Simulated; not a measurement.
# Structure of NiC₂N₂S₂

NiC₂N₂S₂ (space group C2/m, No. 12), with a = 10.338 Å, b = 3.590 Å, c = 6.406 Å and β = 108.3°. Cell and atoms were relaxed with PBEsol.

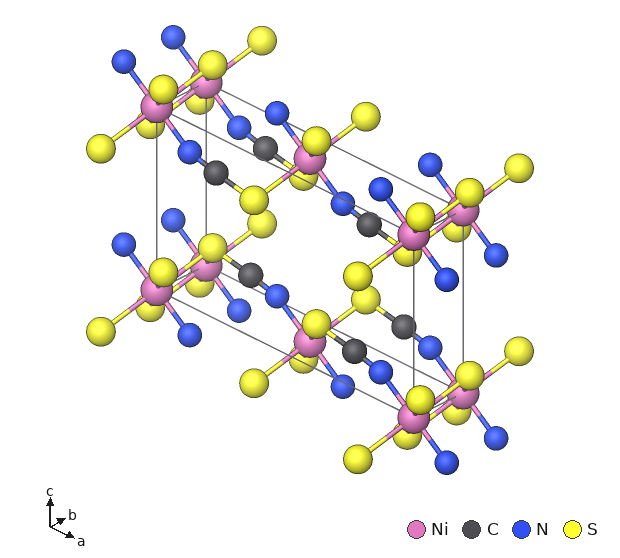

Thin lines mark the conventional cell. Atoms beyond the cell are drawn where they complete the neighbours of those inside.

Each Ni has four S and two N neighbours, two at 1.90 Å and four at 2.46 Å, at the corners of a distorted octahedron. Around each C lie one N and one S, in a straight line, one at 1.17 Å and one at 1.65 Å. Each N is bound to one C and one Ni. Each S is bound to one C and two Ni. The bonds drawn link the atoms into layers; none run from one layer to the next.

The conventional cell holds 2 formula units in 225.8 Å³, which makes a density of 2.57 g/cm³.

Measured cost: 10 min on 4 threads of Arm Neoverse V1, shared host (cell relaxation, PBEsol, spin-polarised, NiC2S2N2, 7 atoms, k-mesh 12×12×8, cutoff 420 eV).
